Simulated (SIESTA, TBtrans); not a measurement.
# Transport through point contact of two Cu(111) tips, apexes (Cu and Cu) 2.42 Å apart as built, 3 x 3 cell, first of a series, part 2 of 4

The experiment to be met: in break junctions of the monovalent metals, Cu among them, the last plateau before tunnelling lies close to 1 G0 and is taken as a one-atom contact (Quantum properties of atomic-sized conductors (review, 2002), arXiv cond-mat/0208239). How does the conductance change along a series of junctions, the first being point contact of two Cu(111) tips, apexes (Cu and Cu) 2.42 Å apart as built, 3 x 3 cell? The current runs along the third cell vector; the first and last atoms are layers of the leads.

SIESTA 5.4.2 and TBtrans 5.4.2; PBE, numerical atomic orbitals (SZP), PseudoDojo norm-conserving files converted to PSML; Green functions with half-infinite leads (the session's first sound run).

So far. Step 2 (Bulk run of the lead): SIESTA lists orbital radii in bohr. The longest on the lead's atoms, 6.29 bohr, is 3.33 Å, so two such orbitals overlap up to 6.66 Å; the nearest atoms of layers two apart are 8.54 Å apart. The projectors of the pseudopotentials let the Hamiltonian reach a little farther than the overlap. Step 3 (The junction at zero bias, case apex distance 2.42 Å): This run is periodic; the leads' self-energies come in only at the next step.

In doubt: a PseudoDojo file used here is known to give poor structures and forces, which bears on pressures, cells, forces and phonons.

### 4. Transmission at zero bias, case apex distance 2.42 Å

This step: PBE, numerical atomic orbitals (SZP), PseudoDojo norm-conserving files converted to PSML; Hamiltonian of the periodic cell between leads' self-energies (TBtrans 5.4.2).

T(E) comes from the Green function of the saved Hamiltonian with both leads attached, energy by energy.

TBT.fdf reads:

```
TS.Voltage 0 eV
TBT.HS DEV.TSHS
%block TBT.k
  4 0 0 0.0
  0 4 0 0.0
  0 0 1 0.0
%endblock TBT.k
%block TBT.Contour.line
  from -1.02 eV to 1.02 eV
  delta 0.04 eV
  method mid-rule
%endblock TBT.Contour.line
TBT.T.Bulk true
TBT.DOS.Gf true
TBT.T.Eig 3
TBT.Elecs.Eta 0.0001 eV
%include DEV.fdf
```

On the command line:

```sh
OMP_NUM_THREADS=1 mpirun -n 4 tbtrans TBT.fdf > s0.tbt0.out
```

Output:

```text
[set-up: chosen lines alone; mixer, timer, moment and ruler lines and repeats of a warning are left out throughout]
                           *  WELCOME TO TBtrans  *
reinit: Reading from file TBT.fdf
reinit: System Label: DEV
tbt: Number of transport k-points = 10
tbt: Electronic temperature (reference)             =  300.0000 K
tbt: No applied bias
tbt:           >> Electrodes <<
tbt: >> Left
tbt:   Chemical shift                               =    0.000000 eV
tbt:   Electronic temperature                       =  300.000000 K
tbt:   Electrode self-energy imaginary Eta          =  0.1000E-03 eV
tbt: >> Right
tbt:   Chemical shift                               =    0.000000 eV
tbt:   Electronic temperature                       =  300.000000 K
tbt:   Electrode self-energy imaginary Eta          =  0.1000E-03 eV
ts:              >> TBtrans contour <<
 Left principal cell is perfect!
 Right principal cell is perfect!
Region (17): [A]-device
  [ 28 -- 44 ]
  [ 1 -- 27 ]
  [ 28 -- 31 ]
  [ 45 -- 71 ]
  [ 32 -- 44 ]
Region (2): [TRI] device region
tbt: [memory] sum of electrode and sparse: 30.809 MB
tbt: Estimated file size of DEV.TBT.nc: 1.818 MB
[...]
Currents (ensure entire Fermi function window):
Left -> Right, V [V] / I [A]:  0.00000     V /  0.00000     A
Left -> Right, V [V] / P [W]:  0.00000     V /  0.00000     W
```

Run time: 9.9 min. Hardware: 4 MPI ranks of Arm Neoverse V1, shared host; peak memory 0.41 GiB.

This step gave:

```yaml
transmission_at_the_fermi_level: 0.9810
open_channels_of_the_lead: 7.310
conductance: 0.9355 G₀
```

One spin. Table of transmission by energy, zero at the Fermi level:

```csv
energy (eV),transmission
-1.000,0.909
-0.920,0.896
-0.800,0.890
-0.720,0.860
-0.600,0.883
-0.520,0.911
-0.440,0.972
-0.400,0.972
-0.320,0.961
-0.200,0.960
-0.120,0.950
0.000,0.981
0.120,0.869
0.200,0.855
0.320,0.869
0.400,0.888
0.480,0.912
0.600,0.955
0.720,1.00
0.800,1.04
0.880,1.07
1.000,1.11
```

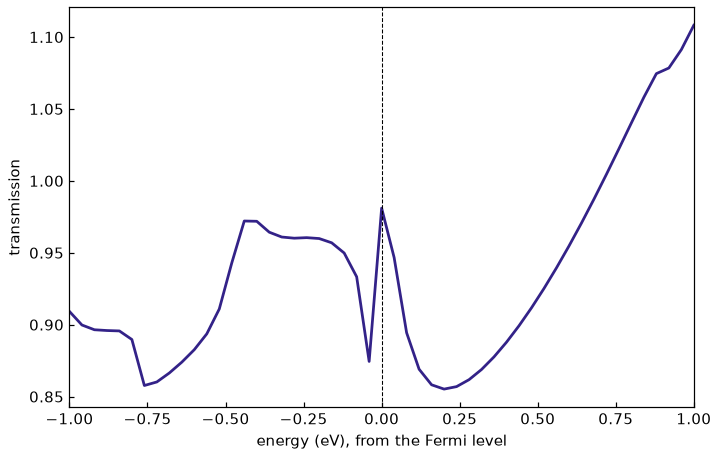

Transmission against energy.

At the mean Fermi level; k in fractions of b1, b2. Transmission by k:

| k1 | k2 | weight | t |
| --- | --- | --- | --- |
| -0.25 | 1.34e-17 | 0.125 | 0.9983 |
| 0 | 0 | 0.0625 | 0.3282 |
| 0.5 | -2.67e-17 | 0.0625 | 1.042 |
| -0.25 | 0.25 | 0.125 | 1.042 |
| 0 | 0.25 | 0.125 | 0.9983 |
| 0.25 | 0.25 | 0.125 | 0.9984 |
| 0.5 | 0.25 | 0.125 | 1.042 |
| -0.25 | 0.5 | 0.125 | 1.042 |
| 0 | 0.5 | 0.0625 | 1.042 |
| 0.5 | 0.5 | 0.0625 | 1.042 |

One spin. The open channels of the lead by energy, zero at the Fermi level:

```
energy (eV)  open channels of the lead
     -1.000                       5.69
     -0.800                       5.69
     -0.600                       5.81
     -0.400                       6.56
     -0.200                       7.68
      0.000                       7.31
      0.200                       7.31
      0.400                       7.31
      0.600                       7.31
      0.800                       7.31
      1.000                       7.31
```

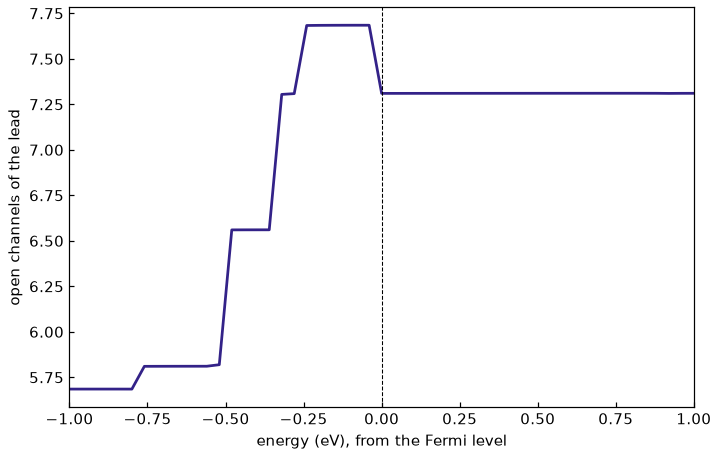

Open channels of the lead, plotted against energy.

Table of eigenchannel transmission by energy, zero at the Fermi level:

```
energy (eV)  channel 1  channel 2  channel 3
     -1.000      0.870     0.0276     0.0115
     -0.880      0.876     0.0140    0.00560
     -0.760      0.842     0.0113    0.00477
     -0.640      0.858     0.0110    0.00502
     -0.520      0.893     0.0119    0.00572
     -0.400      0.950     0.0145    0.00723
     -0.280      0.933     0.0175    0.00915
     -0.160      0.924     0.0209     0.0120
     -0.040      0.835     0.0238     0.0160
      0.000      0.946     0.0228     0.0127
      0.040      0.909     0.0246     0.0131
      0.160      0.810     0.0306     0.0171
      0.280      0.801     0.0377     0.0230
      0.400      0.811     0.0465     0.0302
      0.520      0.829     0.0607     0.0355
      0.640      0.851     0.0796     0.0399
      0.760      0.876      0.103     0.0432
      0.880      0.902      0.131     0.0416
      1.000      0.899      0.164     0.0452
```

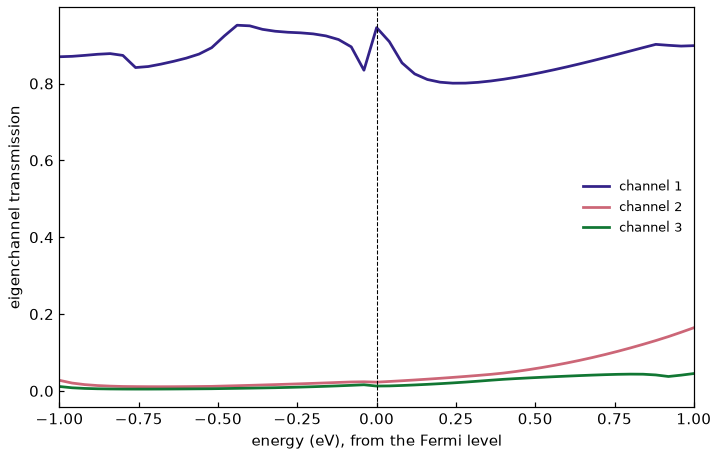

Eigenchannel transmission against energy.

The conductance is 0.935 G0. The largest eigenchannels at the Fermi level pass 0.95, 0.023 and 0.013 (means over the transverse mesh). By hand: With G0 = 2e²/h = 77.48 µS, G = 0.935 × 77.48 µS = 72.5 µS, a resistance of 13.8 kΩ a cell.

### 5. Self-consistent junction, 0 V, case apex distance 2.57 Å

This step: PBE, numerical atomic orbitals (SZP), PseudoDojo norm-conserving files converted to PSML; periodic run of the junction (SIESTA 5.4.2).

Changed here: apex distance 2.57 Å.

DEV.fdf reads:

```
SystemLabel DEV
NumberOfAtoms 71
NumberOfSpecies 1
%block ChemicalSpeciesLabel
  1 29 Cu
%endblock ChemicalSpeciesLabel
LatticeConstant 1.0 Ang
%block LatticeVectors
  7.721606 0.000000 0.000000
  3.860803 6.687107 0.000000
  0.000000 0.000000 23.375394
%endblock LatticeVectors
AtomicCoordinatesFormat Ang
%block AtomicCoordinatesAndAtomicSpecies
  0.000000 0.000000 1.050777 1
  1.286934 2.229036 1.050777 1
  2.573869 4.458071 1.050777 1
  2.573869 0.000000 1.050777 1
  3.860803 2.229036 1.050777 1
  5.147737 4.458071 1.050777 1
  5.147737 0.000000 1.050777 1
  6.434672 2.229036 1.050777 1
  7.721606 4.458071 1.050777 1
  1.286934 0.743012 3.152332 1
  2.573869 2.972048 3.152332 1
  3.860803 5.201083 3.152332 1
  3.860803 0.743012 3.152332 1
  5.147737 2.972048 3.152332 1
  6.434672 5.201083 3.152332 1
  6.434672 0.743012 3.152332 1
  7.721606 2.972048 3.152332 1
  9.008540 5.201083 3.152332 1
  2.573869 1.486024 5.253887 1
  3.860803 3.715059 5.253887 1
  5.147737 5.944095 5.253887 1
  5.147737 1.486024 5.253887 1
  6.434672 3.715059 5.253887 1
  7.721606 5.944095 5.253887 1
  7.721606 1.486024 5.253887 1
  9.008540 3.715059 5.253887 1
  10.295475 5.944095 5.253887 1
  5.147737 4.458071 7.355442 1
  3.860803 2.229036 7.355442 1
  6.434672 2.229036 7.355442 1
  5.147737 2.972048 9.351920 1
  5.147737 2.972048 11.921920 1
  5.147737 4.458071 13.918397 1
  3.860803 2.229036 13.918397 1
  6.434672 2.229036 13.918397 1
  2.573869 1.486024 16.019952 1
  3.860803 3.715059 16.019952 1
  5.147737 5.944095 16.019952 1
  5.147737 1.486024 16.019952 1
  6.434672 3.715059 16.019952 1
  7.721606 5.944095 16.019952 1
  7.721606 1.486024 16.019952 1
  9.008540 3.715059 16.019952 1
  10.295475 5.944095 16.019952 1
  0.000000 0.000000 18.121507 1
  1.286934 2.229036 18.121507 1
  2.573869 4.458071 18.121507 1
  2.573869 0.000000 18.121507 1
  3.860803 2.229036 18.121507 1
  5.147737 4.458071 18.121507 1
  5.147737 0.000000 18.121507 1
  6.434672 2.229036 18.121507 1
  7.721606 4.458071 18.121507 1
  1.286934 0.743012 20.223062 1
  2.573869 2.972048 20.223062 1
  3.860803 5.201083 20.223062 1
  3.860803 0.743012 20.223062 1
  5.147737 2.972048 20.223062 1
  6.434672 5.201083 20.223062 1
  6.434672 0.743012 20.223062 1
  7.721606 2.972048 20.223062 1
  9.008540 5.201083 20.223062 1
  2.573869 1.486024 22.324617 1
  3.860803 3.715059 22.324617 1
  5.147737 5.944095 22.324617 1
  5.147737 1.486024 22.324617 1
  6.434672 3.715059 22.324617 1
  7.721606 5.944095 22.324617 1
  7.721606 1.486024 22.324617 1
  9.008540 3.715059 22.324617 1
  10.295475 5.944095 22.324617 1
%endblock AtomicCoordinatesAndAtomicSpecies
XC.Functional GGA
XC.Authors PBE
PAO.BasisSize SZP
PAO.EnergyShift 0.01 Ry
PAO.SplitNorm 0.15
Mesh.Cutoff 300 Ry
ElectronicTemperature 300 K
Spin non-polarized
MaxSCFIterations 200
SCF.MustConverge true
SCF.DM.Tolerance 0.0001
SCF.H.Tolerance 0.001 eV
SCF.Mixer.Method Pulay
SCF.Mixer.Weight 0.05
SCF.Mixer.History 10
WriteMullikenPop 1
%block kgrid.MonkhorstPack
  4 0 0 0.0
  0 4 0 0.0
  0 0 2 0.0
%endblock kgrid.MonkhorstPack
%block TS.Elecs
  Left
  Right
%endblock TS.Elecs
%block TS.Elec.Left
  HS ELEC.TSHS
  chemical-potential Left
  semi-inf-direction -A3
  electrode-position 1
  bulk false
  Eta 0.0001 eV
  Out-of-core true
  tbt.Out-of-core false
%endblock TS.Elec.Left
%block TS.Elec.Right
  HS ELEC.TSHS
  chemical-potential Right
  semi-inf-direction +A3
  electrode-position end -1
  bulk false
  Eta 0.0001 eV
  Out-of-core true
  tbt.Out-of-core false
%endblock TS.Elec.Right
%block TS.ChemPots
  Left
  Right
%endblock TS.ChemPots
%block TS.ChemPot.Left
  mu V/2
  contour.eq
    begin
      C-Left
      T-Left
    end
%endblock TS.ChemPot.Left
%block TS.Contour.C-Left
  part circle
  from -130.0 eV + V/2 to -10 kT + V/2
  points 40
  method g-legendre
%endblock TS.Contour.C-Left
%block TS.Contour.T-Left
  part tail
  from prev to inf
  points 10
  method g-fermi
%endblock TS.Contour.T-Left
%block TS.ChemPot.Right
  mu -V/2
  contour.eq
    begin
      C-Right
      T-Right
    end
%endblock TS.ChemPot.Right
%block TS.Contour.C-Right
  part circle
  from -130.0 eV - V/2 to -10 kT - V/2
  points 40
  method g-legendre
%endblock TS.Contour.C-Right
%block TS.Contour.T-Right
  part tail
  from prev to inf
  points 10
  method g-fermi
%endblock TS.Contour.T-Right
TS.Elecs.Neglect.Principal true
TS.Contours.Eq.Pole 2.5 eV
%block TS.Contours.nEq
  neq
%endblock TS.Contours.nEq
%block TS.Contour.nEq.neq
  part line
  from -|V|/2 - 5 kT to |V|/2 + 5 kT
  delta 0.02 eV
  method mid-rule
%endblock TS.Contour.nEq.neq
SaveElectrostaticPotential true
DM.UseSaveDM true
SolutionMethod diagon
TS.HS.Save true
```

On the command line:

```sh
OMP_NUM_THREADS=1 mpirun -n 4 siesta DEV.fdf > s1.scf0.out
```

Output:

```text
[...]
initatomlists: Number of atoms, orbitals, and projectors:     71   923  1278
siesta: k-grid: Number of k-points = 23
Attempting to read DM from file... Failed...
InitMesh: MESH = 72 x 72 x 250 = 1296000
[...]
iscf     Eharris(eV)        E_KS(eV)     FreeEng(eV)     dDmax    Ef(eV) dHmax(eV)
[...]
scf:   24  -366198.586436  -366198.586422  -366198.638706  0.000073 -1.851363  0.004945
   scf:   25  -366198.586447  -366198.586436  -366198.638712  0.000121 -1.852030  0.001524
   scf:   26  -366198.586436  -366198.586436  -366198.638712  0.000008 -1.852069  0.001408
   scf:   27  -366198.586434  -366198.586435  -366198.638713  0.000025 -1.852136  0.000989
[...]
SCF Convergence by DM+H criterion
max |DM_out - DM_in|         :     0.0000251571
max |H_out - H_in|      (eV) :     0.0009887282
SCF cycle converged after 27 iterations
siesta:         Total = -366198.586435
siesta:         Fermi =      -1.852136
dhscf: Vacuum level (max, mean) =    2.080895    1.766184 eV
Job completed
```

Run time: 13 min. Hardware: 4 MPI ranks; peak memory 1.2 GiB.

The largest force on an atom between the electrode layers is 1.2 eV/Å, so this geometry lies well off its minimum at this level.

### 6. Transmission at zero bias, case apex distance 2.57 Å

This step: PBE, numerical atomic orbitals (SZP), PseudoDojo norm-conserving files converted to PSML; Hamiltonian of the periodic cell between leads' self-energies (TBtrans 5.4.2).

TBT.fdf is that of step 4.

On the command line:

```sh
OMP_NUM_THREADS=1 mpirun -n 4 tbtrans TBT.fdf > s1.tbt0.out
```

Output:

```text
[set-up: chosen lines alone; mixer, timer, moment and ruler lines and repeats of a warning are left out throughout]
                           *  WELCOME TO TBtrans  *
reinit: Reading from file TBT.fdf
reinit: System Label: DEV
tbt: Number of transport k-points = 10
tbt: Electronic temperature (reference)             =  300.0000 K
tbt: No applied bias
tbt:           >> Electrodes <<
tbt: >> Left
tbt:   Chemical shift                               =    0.000000 eV
tbt:   Electronic temperature                       =  300.000000 K
[...]
tbt:   Electronic temperature                       =  300.000000 K
tbt:   Electrode self-energy imaginary Eta          =  0.1000E-03 eV
ts:              >> TBtrans contour <<
 Left principal cell is perfect!
 Right principal cell is perfect!
Region (17): [A]-device
  [ 28 -- 44 ]
  [ 1 -- 27 ]
  [ 28 -- 31 ]
  [ 45 -- 71 ]
  [ 32 -- 44 ]
Region (2): [TRI] device region
tbt: [memory] sum of electrode and sparse: 30.808 MB
tbt: Estimated file size of DEV.TBT.nc: 1.818 MB
[...]
Currents (ensure entire Fermi function window):
Left -> Right, V [V] / I [A]:  0.00000     V /  0.00000     A
Left -> Right, V [V] / P [W]:  0.00000     V /  0.00000     W
```

The job ended after 9.9 min (4 MPI ranks; peak memory 0.41 GiB).

One spin. Table of transmission by energy, zero at the Fermi level:

```csv
energy (eV),transmission
-1.000,0.820
-0.840,0.835
-0.800,0.837
-0.680,0.815
-0.520,0.878
-0.400,0.933
-0.240,0.940
-0.160,0.944
-0.080,0.930
0.000,0.971
0.080,0.847
0.240,0.817
0.400,0.847
0.520,0.882
0.680,0.939
0.840,1.00
1.000,1.04
```

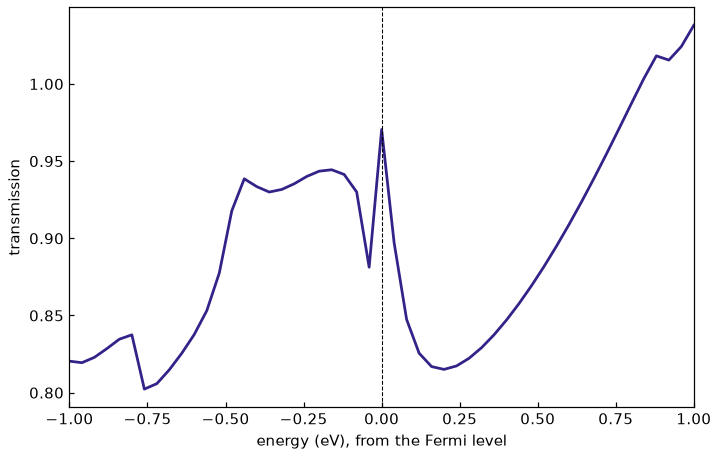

Transmission against energy.

The conductance is 0.917 G0, 2.0 % under that of the case apex distance 2.42 Å. The largest eigenchannels at the Fermi level pass 0.95 and 0.016 (means over the transverse mesh).

### 7. Self-consistent junction, 0 V, case apex distance 2.97 Å

This step: PBE, numerical atomic orbitals (SZP), PseudoDojo norm-conserving files converted to PSML; periodic run of the junction (SIESTA 5.4.2).

Changed here: apex distance 2.97 Å.

DEV.fdf, as its differences from that of step 5:

```diff
@@ -10,3 +10,3 @@
   3.860803 6.687107 0.000000
-  0.000000 0.000000 23.375394
+  0.000000 0.000000 23.775394
 %endblock LatticeVectors
@@ -45,42 +45,42 @@
   5.147737 2.972048 9.351920 1
-  5.147737 2.972048 11.921920 1
-  5.147737 4.458071 13.918397 1
-  3.860803 2.229036 13.918397 1
-  6.434672 2.229036 13.918397 1
-  2.573869 1.486024 16.019952 1
-  3.860803 3.715059 16.019952 1
-  5.147737 5.944095 16.019952 1
-  5.147737 1.486024 16.019952 1
-  6.434672 3.715059 16.019952 1
-  7.721606 5.944095 16.019952 1
-  7.721606 1.486024 16.019952 1
-  9.008540 3.715059 16.019952 1
-  10.295475 5.944095 16.019952 1
-  0.000000 0.000000 18.121507 1
-  1.286934 2.229036 18.121507 1
-  2.573869 4.458071 18.121507 1
-  2.573869 0.000000 18.121507 1
-  3.860803 2.229036 18.121507 1
-  5.147737 4.458071 18.121507 1
-  5.147737 0.000000 18.121507 1
-  6.434672 2.229036 18.121507 1
-  7.721606 4.458071 18.121507 1
-  1.286934 0.743012 20.223062 1
-  2.573869 2.972048 20.223062 1
-  3.860803 5.201083 20.223062 1
-  3.860803 0.743012 20.223062 1
-  5.147737 2.972048 20.223062 1
-  6.434672 5.201083 20.223062 1
-  6.434672 0.743012 20.223062 1
-  7.721606 2.972048 20.223062 1
-  9.008540 5.201083 20.223062 1
-  2.573869 1.486024 22.324617 1
-  3.860803 3.715059 22.324617 1
-  5.147737 5.944095 22.324617 1
-  5.147737 1.486024 22.324617 1
-  6.434672 3.715059 22.324617 1
-  7.721606 5.944095 22.324617 1
-  7.721606 1.486024 22.324617 1
-  9.008540 3.715059 22.324617 1
-  10.295475 5.944095 22.324617 1
+  5.147737 2.972048 12.321920 1
+  5.147737 4.458071 14.318397 1
+  3.860803 2.229036 14.318397 1
+  6.434672 2.229036 14.318397 1
+  2.573869 1.486024 16.419952 1
+  3.860803 3.715059 16.419952 1
+  5.147737 5.944095 16.419952 1
+  5.147737 1.486024 16.419952 1
+  6.434672 3.715059 16.419952 1
+  7.721606 5.944095 16.419952 1
+  7.721606 1.486024 16.419952 1
+  9.008540 3.715059 16.419952 1
+  10.295475 5.944095 16.419952 1
+  0.000000 0.000000 18.521507 1
+  1.286934 2.229036 18.521507 1
+  2.573869 4.458071 18.521507 1
+  2.573869 0.000000 18.521507 1
+  3.860803 2.229036 18.521507 1
+  5.147737 4.458071 18.521507 1
+  5.147737 0.000000 18.521507 1
+  6.434672 2.229036 18.521507 1
+  7.721606 4.458071 18.521507 1
+  1.286934 0.743012 20.623062 1
+  2.573869 2.972048 20.623062 1
+  3.860803 5.201083 20.623062 1
+  3.860803 0.743012 20.623062 1
+  5.147737 2.972048 20.623062 1
+  6.434672 5.201083 20.623062 1
+  6.434672 0.743012 20.623062 1
+  7.721606 2.972048 20.623062 1
+  9.008540 5.201083 20.623062 1
+  2.573869 1.486024 22.724617 1
+  3.860803 3.715059 22.724617 1
+  5.147737 5.944095 22.724617 1
+  5.147737 1.486024 22.724617 1
+  6.434672 3.715059 22.724617 1
+  7.721606 5.944095 22.724617 1
+  7.721606 1.486024 22.724617 1
+  9.008540 3.715059 22.724617 1
+  10.295475 5.944095 22.724617 1
 %endblock AtomicCoordinatesAndAtomicSpecies
```

On the command line:

```sh
OMP_NUM_THREADS=1 mpirun -n 4 siesta DEV.fdf > s2.scf0.out
```

Output:

```text
[...]
initatomlists: Number of atoms, orbitals, and projectors:     71   923  1278
siesta: k-grid: Number of k-points = 23
Attempting to read DM from file... Failed...
InitMesh: MESH = 72 x 72 x 250 = 1296000
[...]
iscf     Eharris(eV)        E_KS(eV)     FreeEng(eV)     dDmax    Ef(eV) dHmax(eV)
[...]
scf:   25  -366198.107466  -366198.107454  -366198.160100  0.000035 -1.861298  0.002221
   scf:   26  -366198.107461  -366198.107458  -366198.160101  0.000031 -1.861399  0.001407
   scf:   27  -366198.107457  -366198.107458  -366198.160101  0.000025 -1.861549  0.001072
   scf:   28  -366198.107460  -366198.107459  -366198.160101  0.000011 -1.861558  0.000517
[...]
SCF Convergence by DM+H criterion
max |DM_out - DM_in|         :     0.0000105168
max |H_out - H_in|      (eV) :     0.0005170685
SCF cycle converged after 28 iterations
siesta:         Total = -366198.107459
siesta:         Fermi =      -1.861558
dhscf: Vacuum level (max, mean) =    2.042046    1.666946 eV
Job completed
```

Wall time 15 min (4 MPI ranks); peak memory 1.2 GiB.

The largest force on an atom between the electrode layers is 1.2 eV/Å, so this geometry lies well off its minimum at this level.

### 8. Transmission at zero bias, case apex distance 2.97 Å

This step: PBE, numerical atomic orbitals (SZP), PseudoDojo norm-conserving files converted to PSML; Hamiltonian of the periodic cell between leads' self-energies (TBtrans 5.4.2).

TBT.fdf is that of step 6.

On the command line:

```sh
OMP_NUM_THREADS=1 mpirun -n 4 tbtrans TBT.fdf > s2.tbt0.out
```

Output:

```text
[set-up: chosen lines alone; mixer, timer, moment and ruler lines and repeats of a warning are left out throughout]
                           *  WELCOME TO TBtrans  *
reinit: Reading from file TBT.fdf
reinit: System Label: DEV
tbt: Number of transport k-points = 10
tbt: Electronic temperature (reference)             =  300.0000 K
tbt: No applied bias
tbt:           >> Electrodes <<
tbt: >> Left
tbt:   Chemical shift                               =    0.000000 eV
tbt:   Electronic temperature                       =  300.000000 K
[...]
tbt:   Electronic temperature                       =  300.000000 K
tbt:   Electrode self-energy imaginary Eta          =  0.1000E-03 eV
ts:              >> TBtrans contour <<
 Left principal cell is perfect!
 Right principal cell is perfect!
Region (17): [A]-device
  [ 28 -- 44 ]
  [ 1 -- 27 ]
  [ 28 -- 31 ]
  [ 45 -- 71 ]
  [ 32 -- 44 ]
Region (2): [TRI] device region
tbt: [memory] sum of electrode and sparse: 30.804 MB
tbt: Estimated file size of DEV.TBT.nc: 1.818 MB
[...]
Currents (ensure entire Fermi function window):
Left -> Right, V [V] / I [A]:  0.00000     V /  0.00000     A
Left -> Right, V [V] / P [W]:  0.00000     V /  0.00000     W
```

Run time: 11 min. Hardware: 4 MPI ranks; peak memory 0.41 GiB.

One spin. The transmission by energy, zero at the Fermi level:

```
energy (eV)  transmission
     -1.000         0.561
     -0.880         0.596
     -0.760         0.614
     -0.640         0.641
     -0.520         0.744
     -0.400         0.770
     -0.280         0.815
     -0.160         0.864
     -0.080         0.883
     -0.040         0.875
      0.000         0.820
      0.040         0.728
      0.160         0.690
      0.280         0.706
      0.400         0.733
      0.520         0.765
      0.640         0.802
      0.760         0.842
      0.880         0.877
      1.000         0.870
```

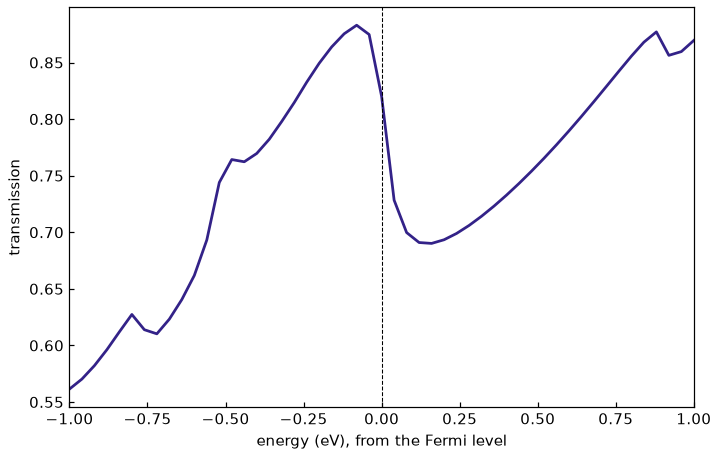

Transmission, plotted against energy.

The conductance is 0.805 G0, 14 % under that of the case apex distance 2.42 Å. At the Fermi level one eigenchannel carries it, with T = 0.81 (means over the transverse mesh).

(Part 2 of 4 ends here.)

[Logs are printed without paths, hosts, clocks, repeated set-up lines and the standing remarks that a program may print on its own settings, such as how far it seeks lower states.]

[Hosts, paths, dates, database ids (printed as entryN), source tags and the programs' standing remarks are cut or masked in the printed files.]

[The hand estimate by Mott's formula is printed only where it lies within 25 % of the full integral.]
